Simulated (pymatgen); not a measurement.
# Which form of AlFeO₃?

AlFeO₃ is shown here in two structures: trigonal R3̄ with a = 4.964 Å and c = 13.578 Å, and orthorhombic Pnma with a = 5.121 Å, b = 7.340 Å and c = 4.868 Å; both cells were computed by DFT. Both patterns are computed, not measured: kinematic X-ray intensities for Cu Kα radiation (1.5418 Å) from 0° to 60°, with the atoms at rest and neutral spherical atoms. Lines under 0.5 % of the strongest are left out.

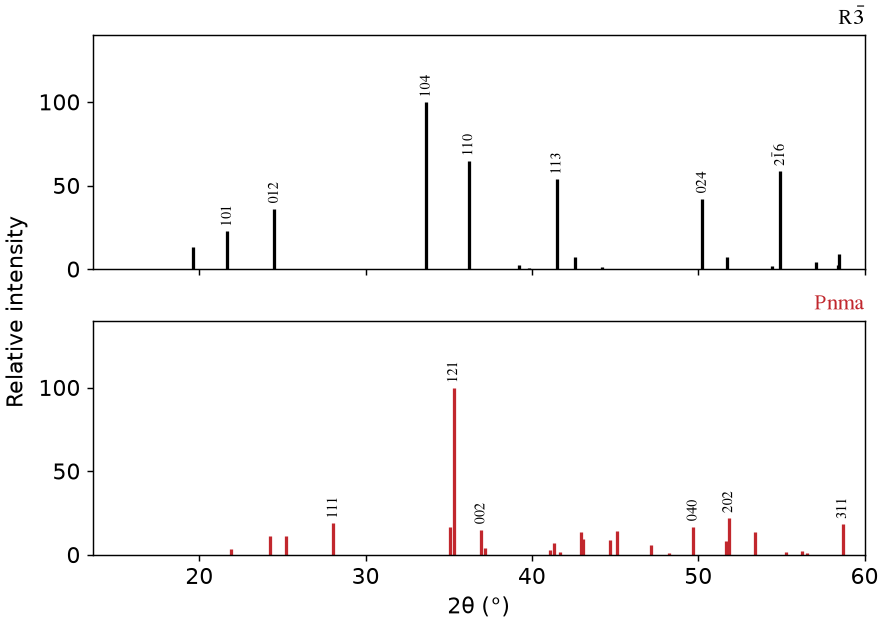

A line at 33.64° (100 %) points to R3̄: Pnma has none within 0.6° of it. A line at 35.29° (100 %) points to Pnma: R3̄ has none within 0.6° of it. The R3̄ form takes 9.7 Å³ an atom, the Pnma form 9.1 Å³. The simulation doesn't tell which of the two is stable.

What the underlying runs cost (pymatgen, X-ray powder pattern, AlFeO3): 2 runs, 3 s each, on 1 thread of Arm Neoverse N1, shared host.
